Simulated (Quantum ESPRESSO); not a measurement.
# Infrared and Raman spectrum of CO₂ from first principles

CO₂ (space group P4₂/mnm, No. 136), a = 4.117 Å and c = 4.337 Å. The modes were computed with LDA in Quantum ESPRESSO (a plane-wave cutoff of 1143 eV and 8 × 8 × 8 k-points), at the computed lattice constants. Each line is drawn with a width of 8 cm⁻¹, chosen for the plot; the lines are those of transverse modes, and the longitudinal ones of polar modes lie higher.

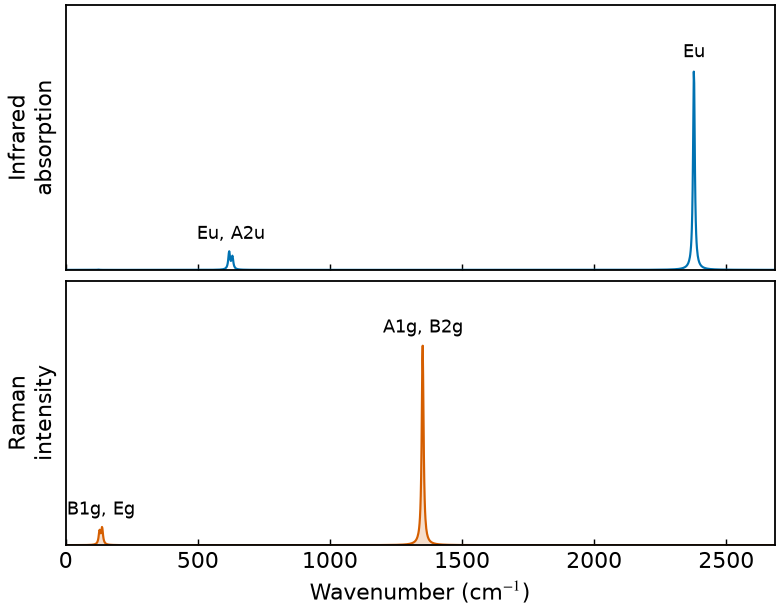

Of the 18 modes at the zone centre three are acoustic. The other 15 lie at 11 frequencies. In the infrared spectrum the Eu mode at 2377.5 cm⁻¹ stands out. In the Raman spectrum the A1g mode at 1350.6 cm⁻¹ stands out. No mode appears in both spectra, as must be in a crystal with inversion symmetry. The modes at 157, 190 and 617 cm⁻¹ have next to no strength in either spectrum.

| frequency (cm⁻¹) | modes | symmetry | infrared (strongest = 100) | Raman (strongest = 100) |
| --- | --- | --- | --- | --- |
| 122.7 | 2 | Eu | 0.2 | 0 |
| 128.0 | 1 | B1g | 0 | 7.0 |
| 137.7 | 2 | Eg | 0 | 8.9 |
| 156.9 | 1 | B1u | 0 | 0 |
| 190.2 | 1 | A2g | 0 | 0 |
| 617.1 | 1 | B1u | 0 | 0 |
| 618.6 | 2 | Eu | 8.7 | 0 |
| 630.8 | 1 | A2u | 6.2 | 0 |
| 1350.6 | 1 | A1g | 0 | 100 |
| 1353.2 | 1 | B2g | 0 | 13 |
| 2377.5 | 2 | Eu | 100 | 0 |

The run says nothing on whether this crystal structure is the stable one.

Wall times in the study that this comes from, which may hold more runs than are used here (LDA, CO2, 6 atoms, k-mesh 8×8×8, cutoff 84 Ry), on shared hosts:

| program | run | hardware | wall time |
| --- | --- | --- | --- |
| Quantum ESPRESSO's pw.x | SCF | 16 MPI ranks of Arm Neoverse N1 | 24 s |
| Quantum ESPRESSO's ph.x | phonons by linear response | 16 MPI ranks of Arm Neoverse N1 | 34 min |
| Quantum ESPRESSO's dynmat.x | zone-centre modes, IR and Raman | 1 thread of Arm Neoverse N1 | 0.52 s |

Each time is that of one step. Some steps read the files of earlier runs, which need not all be listed here.

[This study's Quantum ESPRESSO runs used a patched development version (8.0dev).]
